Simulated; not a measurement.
# AlHSO: geometry relaxation

System: AlHSO.
Method: RKS PBE0-D4/def2-TZVP.

Figures and captions count atoms from 1; the log counts them from 0 in places.

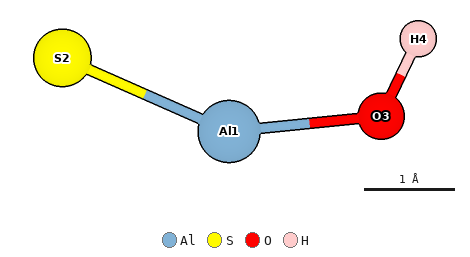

Figure 1. The starting structure (ball-and-stick view, seen on its broad side; atoms are numbered from 1 in the order of the input). Sticks mark near contacts. Bond lengths as drawn: Al–O 1.71 Å, Al–S 2.03 Å and H–O 0.96 Å.

## The input
```yaml
crystal:
  periodic: [false, false, false]
  atoms:
    - {symbol: Al, position_ang: [0.254001, -0.236016, 1.411570]}
    - {symbol: S, position_ang: [1.596118, 1.140294, 2.063121]}
    - {symbol: O, position_ang: [-0.597304, -1.700119, 1.629326]}
    - {symbol: H, position_ang: [-0.476387, -2.238819, 2.410364]}
basis:
  gaussian: {orbitals: def2-TZVP}
hamiltonian: {xc: pbe0, dispersion: d4}
relax: {f_tol: 0.005, max_steps: 200}
```

Launch command:
```bash
dft run in.yaml --threads 8 --pin off --events-out ev --progress --plain --max-ram 19148MiB
```

## The program's output
```
Functional definition: PBE0
  name "PBE0"
  cite "Adamo & Barone, J. Chem. Phys. 110, 6158 (1999) doi:10.1063/1.478522"
  cite "Perdew, Burke & Ernzerhof, Phys. Rev. Lett. 77, 3865 (1996) doi:10.1103/PhysRevLett.77.3865"
  parent pbe
  parameter a = 0.25
  parameter kappa = 0.804
  parameter beta = 0.06672455060314922
  exchange = (1 - a)*pbe_x(kappa = kappa, mu = beta*pi^2/3) + a*exact_x
  correlation = pbe_c(beta = beta)
745 factors; their error is unknown
mean field evaluation 1: about -19482.7737 eV, gradient 6.0e1 eV
mean field evaluation 2: about -19467.1924 eV, gradient 1.0e2 eV
mean field evaluation 4: about -19489.5751 eV, gradient 4.6e0 eV
mean field evaluation 8: about -19489.6396 eV, gradient 2.1e-1 eV
mean field evaluation 16: about -19489.6805 eV, gradient 6.3e-5 eV
mean field -19489.68052125 eV, -716.2325485758 hartree, gradient 6.3e-5 eV, S^2 0.000000; 0 other end points of the search recorded, 0 dependent functions left out
the calculation of the forces begins
reference -19489.68054620 eV, -716.2325494929 hartree; 19, 19 occupied and 92, 92 virtual orbitals, 745 factors
relax step   1: F+E_penalty+E_count = -19489.74625481 eV  Δ(F+E_penalty+E_count) = +0.000e0 eV  max|allowed force component| = 1.120e0 eV/Å  Δτ_max = 0.0000 Å  (27 SCF iters, accepted)
these checks for a lower state are left out or cut short: starts, cluster_reference, orbital_swaps, neighbouring_geometries, increment
745 factors; their error is unknown
mean field -19489.85738238 eV, -716.2390481027 hartree, gradient 7.9e-6 eV, S^2 0.000000; 0 other end points of the search recorded, 0 dependent functions left out
the calculation of the forces begins
reference -19489.85740754 eV, -716.2390490273 hartree; 19, 19 occupied and 92, 92 virtual orbitals, 745 factors
relax step   2: F+E_penalty+E_count = -19489.92229884 eV  Δ(F+E_penalty+E_count) = -1.760e-1 eV  max|allowed force component| = 5.445e-1 eV/Å  Δτ_max = 0.1655 Å  (36 SCF iters, accepted)
these checks for a lower state are left out or cut short: starts, cluster_reference, orbital_swaps, neighbouring_geometries, increment
745 factors; their error is unknown
mean field evaluation 32: about -19489.9395 eV, gradient 8.7e-6 eV
mean field -19489.93945475 eV, -716.2420642066 hartree, gradient 8.7e-6 eV, S^2 0.000000; 0 other end points of the search recorded, 0 dependent functions left out
the calculation of the forces begins
reference -19489.93947953 eV, -716.2420651172 hartree; 19, 19 occupied and 92, 92 virtual orbitals, 745 factors
relax step   3: F+E_penalty+E_count = -19490.00410653 eV  Δ(F+E_penalty+E_count) = -8.181e-2 eV  max|allowed force component| = 4.050e-1 eV/Å  Δτ_max = 0.1824 Å  (36 SCF iters, accepted)
these checks for a lower state are left out or cut short: starts, cluster_reference, orbital_swaps, neighbouring_geometries, increment
745 factors; their error is unknown
mean field -19489.95543923 eV, -716.2426516256 hartree, gradient 1.4e-5 eV, S^2 0.000000; 0 other end points of the search recorded, 0 dependent functions left out
the calculation of the forces begins
reference -19489.95546397 eV, -716.2426525345 hartree; 19, 19 occupied and 92, 92 virtual orbitals, 745 factors
relax step   4: F+E_penalty+E_count = -19490.02031663 eV  Δ(F+E_penalty+E_count) = -1.621e-2 eV  max|allowed force component| = 5.986e-1 eV/Å  Δτ_max = 0.0693 Å  (29 SCF iters, accepted)
these checks for a lower state are left out or cut short: starts, cluster_reference, orbital_swaps, neighbouring_geometries, increment
745 factors; their error is unknown
mean field -19489.96164781 eV, -716.2428797864 hartree, gradient 8.0e-6 eV, S^2 0.000000; 0 other end points of the search recorded, 0 dependent functions left out
the calculation of the forces begins
reference -19489.96167260 eV, -716.2428806975 hartree; 19, 19 occupied and 92, 92 virtual orbitals, 745 factors
relax step   5: F+E_penalty+E_count = -19490.02662908 eV  Δ(F+E_penalty+E_count) = -6.312e-3 eV  max|allowed force component| = 2.170e-1 eV/Å  Δτ_max = 0.0328 Å  (30 SCF iters, accepted)
these checks for a lower state are left out or cut short: starts, cluster_reference, orbital_swaps, neighbouring_geometries, increment
745 factors; their error is unknown
mean field -19489.96234663 eV, -716.2429054675 hartree, gradient 8.0e-6 eV, S^2 0.000000; 0 other end points of the search recorded, 0 dependent functions left out
the calculation of the forces begins
reference -19489.96237142 eV, -716.2429063787 hartree; 19, 19 occupied and 92, 92 virtual orbitals, 745 factors
relax step   6: F+E_penalty+E_count = -19490.02726946 eV  Δ(F+E_penalty+E_count) = -6.404e-4 eV  max|allowed force component| = 2.770e-2 eV/Å  Δτ_max = 0.0094 Å  (32 SCF iters, accepted)
these checks for a lower state are left out or cut short: starts, cluster_reference, orbital_swaps, neighbouring_geometries, increment
745 factors; their error is unknown
mean field -19489.96235764 eV, -716.2429058724 hartree, gradient 8.0e-6 eV, S^2 0.000000; 0 other end points of the search recorded, 0 dependent functions left out
the calculation of the forces begins
reference -19489.96238244 eV, -716.2429067836 hartree; 19, 19 occupied and 92, 92 virtual orbitals, 745 factors
relax step   7: F+E_penalty+E_count = -19490.02728564 eV  Δ(F+E_penalty+E_count) = -1.618e-5 eV  max|allowed force component| = 2.150e-3 eV/Å  Δτ_max = 0.0016 Å  (32 SCF iters, accepted)
745 factors; their error is unknown
mean field evaluation 64: about -19483.1802 eV, gradient 6.1e1 eV
```

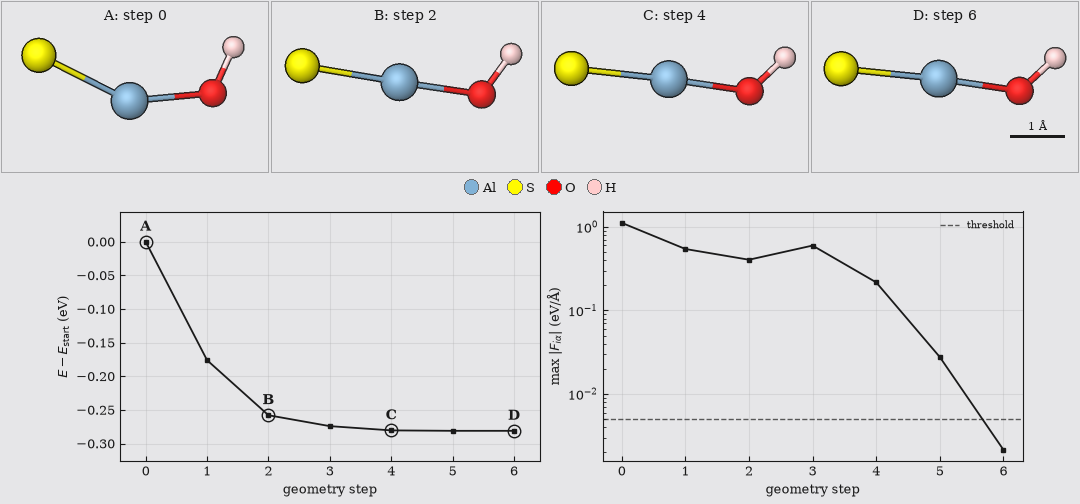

Figure 2. Frames of the relaxation (ball-and-stick view, seen at a tilt) above the curves, on which the letters mark them (the first geometry is step 0 here and step 1 in the log).

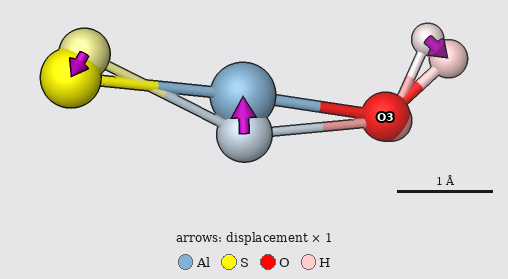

Figure 3. Start (faint) and end (solid) with the displacements as pink arrows, at true length (ball-and-stick view, seen at a tilt). The two geometries are laid on each other by the best rigid fit. After 6 geometry steps the energy has fallen by 0.281 eV. The largest force component goes from 1.1 to 0.0022 eV/Å. The largest move after the best rigid fit is that of Al1, 0.41 Å. Largest moves by element: Al 0.41 Å, H 0.31 Å, S 0.30 Å, O 0.08 Å. Among the contacts that change: Al1–O3 1.708 → 1.666 Å, Al1–S2 2.030 → 2.001 Å. Among the angles that change: S2–Al1–O3 150.5° → 177.5°, Al1–O3–H4 121.6° → 132.4°. (Atoms are counted from 1 in the order of the input.)

```
mean field -19489.96235764 eV, -716.2429058724 hartree, gradient 4.1e-5 eV, S^2 0.000000; 1 other end points of the search recorded, 0 dependent functions left out
the calculation of the forces begins
reference -19489.96238244 eV, -716.2429067836 hartree; 19, 19 occupied and 92, 92 virtual orbitals, 745 factors
Total energy: -19490.02731043 eV, -716.2452928434 hartree
Atom 0 at     0.433447    -0.311457     1.776832 Å, force    -0.002150    -0.001902    -0.001387 eV/Å
Atom 1 at     1.580899     1.326242     1.838814 Å, force     0.001478     0.001738     0.000485 eV/Å
Atom 2 at    -0.547361    -1.652506     1.659974 Å, force     0.001256     0.001001     0.000929 eV/Å
Atom 3 at    -0.690556    -2.396939     2.238761 Å, force    -0.000583    -0.000836    -0.000027 eV/Å
Dipole moment:    -0.451363    -0.838634     0.186775 e Å
```

## Trajectory as extended XYZ (Å, eV, eV/Å), 7 frames, from step=1 to step=7
```
4
Properties=species:S:1:pos:R:3:forces:R:3 step=1 energy=-19489.74625
Al    0.2540   -0.2360    1.4116    0.2364  -0.6983   1.1196
S     1.5961    1.1403    2.0631   -0.4005  -0.0971  -0.5293
O    -0.5973   -1.7001    1.6293    0.1354   0.7917  -0.6328
H    -0.4764   -2.2388    2.4104    0.0287   0.0036   0.0426
4
Properties=species:S:1:pos:R:3:forces:R:3 step=2 energy=-19489.92230
Al    0.3235   -0.2703    1.5578    0.0072  -0.4973   0.5445
S     1.6047    1.2296    1.9810   -0.2877  -0.1561  -0.2889
O    -0.6063   -1.6968    1.6129    0.3331   0.5325  -0.0399
H    -0.5455   -2.2971    2.3627   -0.0525   0.1210  -0.2157
4
Properties=species:S:1:pos:R:3:forces:R:3 step=3 energy=-19490.00411
Al    0.3986   -0.3091    1.7195   -0.2025  -0.2958  -0.0074
S     1.5907    1.2944    1.8886   -0.0867  -0.0844  -0.0458
O    -0.5980   -1.6765    1.6043    0.3663   0.1704   0.4050
H    -0.6148   -2.3435    2.3021   -0.0771   0.2098  -0.3517
4
Properties=species:S:1:pos:R:3:forces:R:3 step=4 energy=-19490.02032
Al    0.4141   -0.3110    1.7459    0.0510   0.0343   0.0427
S     1.5856    1.3120    1.8616   -0.0748  -0.0773  -0.0351
O    -0.5622   -1.6630    1.6473    0.1308   0.5986  -0.4396
H    -0.6611   -2.3727    2.2596   -0.1070  -0.5557   0.4320
4
Properties=species:S:1:pos:R:3:forces:R:3 step=5 energy=-19490.02663
Al    0.4290   -0.3114    1.7695    0.0316   0.0376   0.0101
S     1.5802    1.3203    1.8442    0.0351   0.0545  -0.0031
O    -0.5495   -1.6511    1.6551   -0.0807  -0.2170   0.1061
H    -0.6833   -2.3924    2.2455    0.0140   0.1249  -0.1132
4
Properties=species:S:1:pos:R:3:forces:R:3 step=6 energy=-19490.02727
Al    0.4329   -0.3116    1.7761    0.0087   0.0136  -0.0007
S     1.5812    1.3261    1.8395   -0.0063  -0.0091  -0.0003
O    -0.5481   -1.6526    1.6589   -0.0053  -0.0277   0.0215
H    -0.6896   -2.3965    2.2399    0.0029   0.0232  -0.0205
4
Properties=species:S:1:pos:R:3:forces:R:3 step=7 energy=-19490.02729
Al    0.4334   -0.3115    1.7768   -0.0022  -0.0019  -0.0014
S     1.5809    1.3262    1.8388    0.0015   0.0017   0.0005
O    -0.5474   -1.6525    1.6600    0.0013   0.0010   0.0009
H    -0.6906   -2.3969    2.2388   -0.0006  -0.0008   0.0000
```

## Summary

- outcome: converged
- total energy: −19490.0273 eV
- mean-field energy: −19489.9624 eV
- dispersion energy: −0.0649 eV
- SCF solution under orbital rotations: stable
- largest force (length of the vector) at the end: 0.003 eV/Å
- dipole moment: 4.66 D
- hardware: 8 threads of Arm Neoverse V1, 23 GiB of memory available, shared host
- wall time: 3.9 s (CPU time 24 s)
- peak memory: 0.59 GiB
